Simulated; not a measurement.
## Single-point calculation of BiPbBrO$_{2}$

- system: BiPbBrO$_{2}$ (I4mm, 5 atoms in the cell)
- method: DFT PBE+D3(BJ), scalar-relativistic, plane waves, PAW, no spin polarisation

The structure derives from a Materials Project entry.

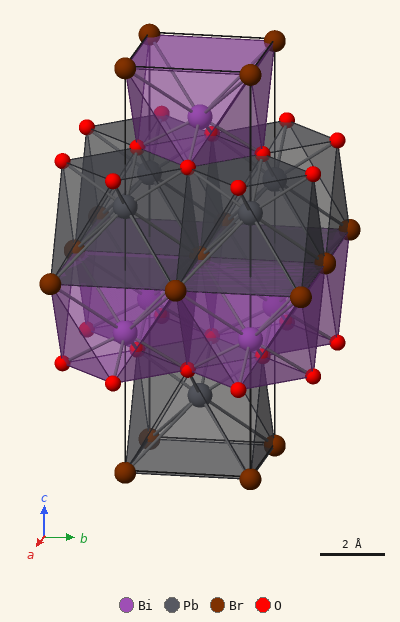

Fig. 1: The structure as given in the input (polyhedral view of the cell 2 times as large as that of the calculation, set on its symmetry axes, seen slightly off an axis; polyhedra are completed across the faces of the cell).

Input file:
```yaml
crystal:
  lattice:
    - [-2.004951, 2.004951, 6.59658]
    - [2.004951, -2.004951, 6.59658]
    - [2.004951, 2.004951, -6.59658]
  atoms:
    - { symbol: Bi, position: [0.340433, 0.340433, 0.0] }
    - { symbol: Pb, position: [0.652174, 0.652174, 0.0] }
    - { symbol: Br, position: [0.99405, 0.99405, 0.0] }
    - { symbol: O, position: [0.756671, 0.256671, 0.5] }
    - { symbol: O, position: [0.256671, 0.756671, 0.5] }
basis:
  ecutwfc: 420
kpoints:
  mp_grid: { grid: [6, 6, 6] }
hamiltonian:
  xc: pbe
  dispersion: d3bj
scf:
  occupations: { method: gaussian, width: 0.1 }
output:
  forces: true
  stress: true
  eigenvalues: true
```

Run on 2 threads of Intel Xeon (Granite Rapids), 32 GiB of memory available, shared host.

Run as:
```bash
dft run input.yaml --threads 2 --pin off --max-ram 5120MiB --backend cpu --events-out ev --progress --plain --runs-dir out
```

What the program printed:
```
basis.fft_grid_basis auto: the FFT boxes are laid along the combinations [[1, 0, 1], [0, 1, 1], [0, 0, 1]] of the cell's own vectors, 4.010, 4.010 and 7.180 Å long. The dense box has 27×27×48 points. Along the cell's own vectors, as sized, it would have 48×48×48, 3.16 times as many. Of the 8 symmetry operations that the crystal satisfies within crystal.symmetry.tolerance (time reversal apart; of a slab, those that keep its plane) the dense box along the cell's own vectors carries 8, and the one as laid loses 6 of those. basis.fft_grid_basis: typed keeps the cell's own vectors: state it where this run's energies or levels are differenced outside the engine with another run's, or held beside a run that keeps those vectors.
Engine: dft, x86_64-unknown-linux-gnu
Pseudopotentials: kind: paw
Pseudopotential: Bi, paw, valence charge 15, recommended cutoff 420 eV (normal), Bi.paw
Pseudopotential: Pb, paw, valence charge 14, recommended cutoff 420 eV (normal), Pb.paw
Pseudopotential: Br, paw, valence charge 7, recommended cutoff 420 eV (normal), Br.paw
Pseudopotential: O, paw, valence charge 6, recommended cutoff 420 eV (normal), O.paw
Functional definition: PBE
  parameter kappa = 0.804
  parameter beta = 0.06672455060314922
  exchange = pbe_x(kappa = kappa, mu = beta*pi^2/3)
  correlation = pbe_c(beta = beta)
Crystal: 5 atoms, lattice volume = 106.068 Å³
Basis set: ecut = 420 eV, 2059 PW (Γ), FFT grids on a1+a3, a2+a3, a3, exchange–correlation on 54×54×96 points (8 copies of the dense FFT grid, shifted against one another)
Bands: 29, of which v1, the nominal top of the filled ones, is band 24 counted from 1 (23 counted from 0)
Symmetry: 8 space group operations
Space group: I4mm (ITA 107), of the structure as read, at distance tolerance 4.7e-5 Å
k-points: 30 of 216 (time reversal used)
Non-local potential: Bi, projectors of the file, l = 0: 2, l = 1: 2, l = 2: 2, l = 3: 2
Non-local potential: Pb, projectors of the file, l = 0: 2, l = 1: 2, l = 2: 2, l = 3: 2
Non-local potential: Br, projectors of the file, l = 0: 2, l = 1: 2, l = 2: 2
Non-local potential: O, projectors of the file, l = 0: 2, l = 1: 2, l = 2: 1
PAW form: soft (Blöchl's): semilocal exchange-correlation on the pseudo side does not see the compensation charge
PAW one-centre angular grid: Bi, 590 points (default); XC on 64 Gauss nodes
PAW one-centre angular grid: Pb, 590 points (default); XC on 64 Gauss nodes
PAW one-centre angular grid: Br, 110 points (default); XC on 64 Gauss nodes
PAW one-centre angular grid: O, 110 points (default); XC on 64 Gauss nodes
Initial density: superposition of atomic densities (neutral atoms: chi_scale 0, normalization atom), corrected by the library's trained network
Initial wavefunctions: pseudopotential atomic-orbital guess
Functional: x = pbe(κ = 0.804, μ = 0.2195149727645171), c = pbe(β = 0.06672455060314922)
SCF iter   1: F=—  HF=-28223.331404 eV  |F-HF|=—  |Δ(HF+E_count)|=         —  Δρ=1.28e-3  dr2=1.24e-3  ethr=1.77e-3  ⟨swp⟩=6.9  Hψ=4190  notcnv=0
preconditioner: auto → Resta (q_TF=auto, 2.391 Å⁻¹)  ε∞=3.5  [insulator: Δε(μ)=1.803 eV  Ē_g=15.890 eV  σ=0.100 eV  W_gap=1.00  n_scr=24 (ndim 8)  ℏωp=25.0 eV  f_vac=0.005  D(μ)=0.00/eV (n_scr^D=0)  ε∞_Penn≈3.5]
SCF iter   2: F=—  HF=-28223.331362 eV  |F-HF|=—  |Δ(HF+E_count)|=   4.22e-5  Δρ=6.79e-4  dr2=3.38e-4  ethr=2.58e-6  ⟨swp⟩=2.9  Hψ=2044  notcnv=0
SCF iter   3: F=—  HF=-28223.331614 eV  |F-HF|=—  |Δ(HF+E_count)|=   2.52e-4  Δρ=1.78e-4  dr2=2.61e-5  ethr=7.05e-7  ⟨swp⟩=2.0  Hψ=1551  notcnv=0
automatic band count: iteration 3 solves 28 bands in place of 29: the levels show a gap, and the empty bands left out lie too high to hold charge; the band table lists the bands solved (type scf.n_extra_bands for more)
SCF iter   4: F=—  HF=-28223.331618 eV  |F-HF|=—  |Δ(HF+E_count)|=   4.00e-6  Δρ=6.80e-5  dr2=4.58e-6  ethr=5.44e-8  ⟨swp⟩=2.0  Hψ=1508  notcnv=0
SCF iter   5: F=—  HF=-28223.331620 eV  |F-HF|=—  |Δ(HF+E_count)|=   1.55e-6  Δρ=1.15e-5  dr2=1.66e-7  ethr=9.54e-9  ⟨swp⟩=2.0  Hψ=1553  notcnv=0
SCF iter   6: F=-28223.331620 eV  HF=-28223.331620 eV  |F-HF|=7.57e-10  |Δ(HF+E_count)|=   9.71e-8  Δρ=3.53e-6  dr2=1.20e-8  ethr=2.08e-10  ⟨swp⟩=7.0  Hψ=4070  notcnv=0
SCF 1 converged in 6 iterations: F = -28223.331620 eV  dr2 = 1.20e-8
  greatest PAW one-centre occupation: 0.991 electrons in one spin orbital (limit 2), on the Bi atom at site 0 (counted from 0), in its partial waves of l = 2
```

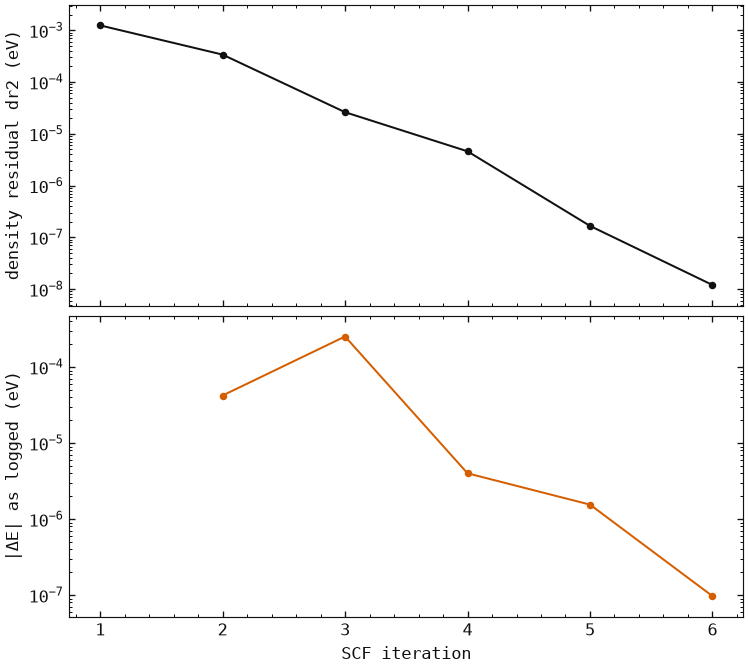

Fig. 2: Convergence of the self-consistent field: density residual dr2 and size of the energy change against the SCF iteration. The residual falls at every step.

```
SCF converged after 6 iterations
Free energy (F): -28223.331620 eV
Harris-Foulkes:  -28223.331620 eV  (|F-HF|=7.57e-10)
Internal energy: -28223.331620 eV  (E = F + TS)
E sigma→0 (E₀):  -28223.331620 eV
Fermi energy:    8.191258 eV
--- Per-component energies (eV) ---
  E_band       = -185.216872
  E_kinetic    = 1069.665329
  E_local      = -4079.363349  (includes V_loc(G=0)·N_el)
  E_nonlocal   = 1080.991800
  E_hartree    = 1506.703006
  E_xc         = -784.639884
  E_vxc        = -568.824183  (∫ρ·V_xc dr)
  E_paw        = -23629.658856  (= ΣΔE_a)
  E_vpaw       = -701.099737  (= ΣTr[D̂ρ^β])
  E_aug_tail   = 0.004527  (compensation charges beyond the density's cutoff)
  E_ewald      = -3385.696823
  E_disp       = -1.337369  (pairwise vdW)
  E_smearing   = -0.000000  (= −TS)
  E_closure    = -0.000000  (closes the sum)
  Σ components = -28223.331620   (vs F -28223.331620, Δ=0.00e0)
--- Forces (eV/Å), atoms counted from 1 ---
  atom   1  Bi     0.00000000     0.00000000    -0.17807877
  atom   2  Pb    -0.00000000     0.00000000     0.18984793
  atom   3  Br     0.00000000     0.00000000    -0.06426469
  atom   4  O     -0.00000000     0.00000000     0.02629122
  atom   5  O      0.00000000     0.00000000     0.02629122
  max |Σ_I F_I| component: 8.69e-5 eV/Å
--- Stress (GPa, compression-positive) ---
       -1.945894      -0.000000      -0.000000
       -0.000000      -1.945894       0.000000
       -0.000000       0.000000      -2.017184
  P = ⅓ Tr σ = -1.9697 GPa (-19.697 kbar)
--- Band table (eV; the first three rows and the last of 30) ---
  k-point 0: bands = ["-14.9730", "-14.8733", "-14.8545", "-14.8545", "-14.7858", "-10.6554", "-9.1405", "-7.9399", "-7.9399", "-7.9363", "-7.9210", "-7.4242", "-6.2910", "-1.5443", "1.4033", "3.2074", "3.2074", "5.6676", "5.8517", "5.9333", "5.9333", "6.2533", "6.2533", "7.0415", "9.0858", "12.0365", "12.6803", "12.6803"]
  k-point 1: bands = ["-14.9516", "-14.8847", "-14.8561", "-14.8520", "-14.7916", "-10.4196", "-9.2557", "-7.9552", "-7.9350", "-7.9254", "-7.8906", "-7.4549", "-6.1862", "-1.7283", "0.9989", "2.8586", "3.7966", "5.0041", "5.0198", "5.9397", "6.1037", "6.2989", "6.4775", "7.1214", "10.1671", "11.3262", "12.3966", "12.4662"]
  k-point 2: bands = ["-14.9319", "-14.9172", "-14.8465", "-14.8205", "-14.8040", "-9.9097", "-9.5068", "-7.9708", "-7.9350", "-7.9009", "-7.7221", "-7.5252", "-6.0097", "-2.4275", "0.4876", "3.0434", "3.9049", "4.1269", "5.4366", "5.7511", "5.9445", "6.1092", "6.5862", "6.6360", "10.1436", "10.7962", "12.2596", "13.0111"]
  k-point 29: bands = ["-14.9730", "-14.8734", "-14.8545", "-14.8545", "-14.7858", "-10.6486", "-9.1405", "-7.9396", "-7.9396", "-7.9346", "-7.9210", "-7.4242", "-6.3362", "-1.4142", "1.2749", "3.1589", "3.1589", "5.8566", "5.9453", "6.0263", "6.0263", "6.3091", "6.3091", "6.7973", "9.2728", "11.6917", "12.0126", "12.0126"]
```

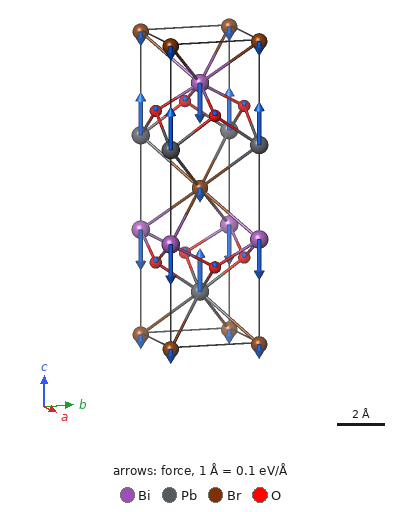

Fig. 3: Forces on the atoms as blue arrows (ball-and-stick view of the cell 2 times as large as that of the calculation, set on its symmetry axes, seen slightly off an axis). The largest act on Pb2 (0.19 eV/Å); Bi1 (0.18 eV/Å); Br3 (0.06 eV/Å). Atoms are counted from 1 in the order of the input and aren't labelled in the picture. The geometry is not a stationary point of this energy.

Key numbers:

| quantity | value |
| --- | --- |
| outcome | converged |
| space group (tolerance 0.01 Å) | I4mm (107) |
| electrons treated | 48 |
| free energy | −28223.3316 eV |
| Fermi energy | 8.191 eV |
| gap on the k-point mesh | 1.80 eV |
| pressure | −1.97 GPa |
| largest force (length of the vector) | 0.190 eV/Å |
| wall time | 2.2 s (CPU time 4.2 s) |
| peak memory | 0.44 GiB |

Remarks:

Spin–orbit coupling is left out, which matters for Bi and Pb.
